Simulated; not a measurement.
# Mode Grüneisen parameters of Cu

Copper (Cu, space group Fm3̄m, No. 225); a = 3.564 Å. Phonons computed with PBEsol by density-functional perturbation theory on 6 × 6 × 6 wavevectors (a plane-wave cutoff of 420 eV and 24 × 24 × 24 k-points).

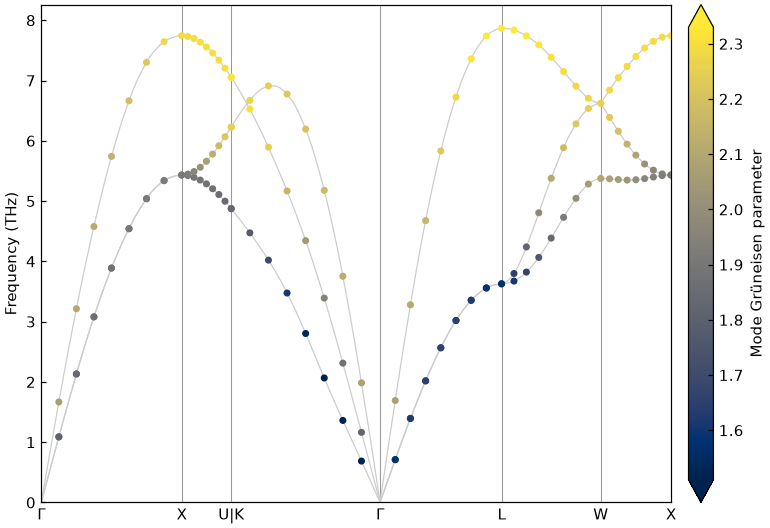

The Grüneisen parameter of a mode, −d ln ω / d ln V, tells how its frequency responds to a change of volume; here it comes from phonons at 98.5 and 101.5 % of the volume. Apart from Γ itself it runs on this path from 1.28 (between Γ and K, about 12 % of the way from Γ, 0.69 THz) to 2.34 (at L, 7.87 THz). All the modes shown soften when the crystal expands.

The run (DFPT phonons, PBEsol, Cu, 1 atom, k-mesh 24×24×24, cutoff 420 eV, q-mesh 6×6×6) took 13 min on 8 threads of Arm Neoverse N1, shared host.
